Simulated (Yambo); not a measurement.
# Optical absorption of CaF₂ with and without excitons

Fluorite (CaF₂), cubic, space group Fm3̄m (No. 225), with a = 5.462 Å. Yambo solved the Bethe–Salpeter equation on PBE bands, whose empty ones were raised by 3.09 eV, with 4 filled and 4 empty bands. The dashed curve leaves the interaction of electron and hole out. All lines were widened by a Gaussian of 0.62 eV.

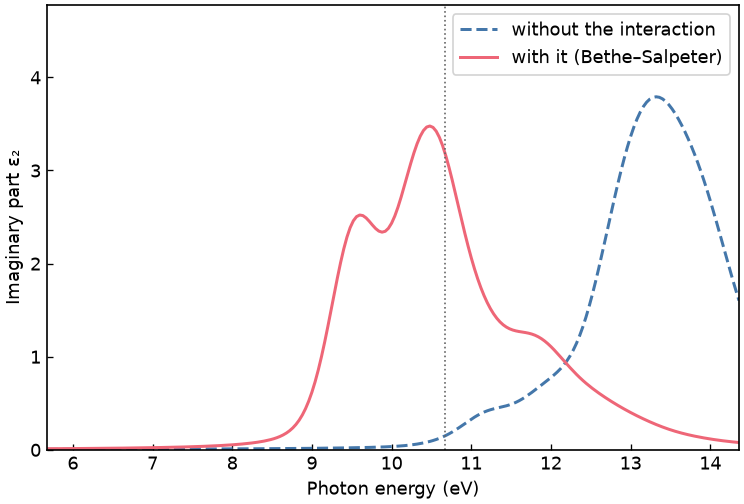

The dotted line marks the smallest vertical gap on the mesh, 10.67 eV. The run's lowest bright exciton lies at 9.53 eV, 1.14 eV below that gap: an electron and a hole bound to each other. The interaction adds strength to the first part of the spectrum.

On a mesh of 8 × 8 × 8 k-points a binding energy isn't settled, but the trend is clear. All energies rest on the gap that was put in, which can be off by over 1 eV. Only the bands nearest the gap take part, so both curves lack strength, most of all at high energy.

Unless a measurement is named, the values are calculated.

Measured cost of this study's runs, whether or not they are used above (PBE, CaF2, 3 atoms, cutoff 72 Ry), all on 4 MPI ranks of Arm Neoverse V2, shared host:

| program | run | k-mesh | bands | wall time |
| --- | --- | --- | --- | --- |
| Quantum ESPRESSO's pw.x | SCF | 6×6×6 | – | 3.9 s |
| Quantum ESPRESSO's pw.x | states at fixed density | 8×8×8 | 54 | 7.3 s |

Each time is that of one step. Some steps read the files of earlier runs, which need not all be listed here.
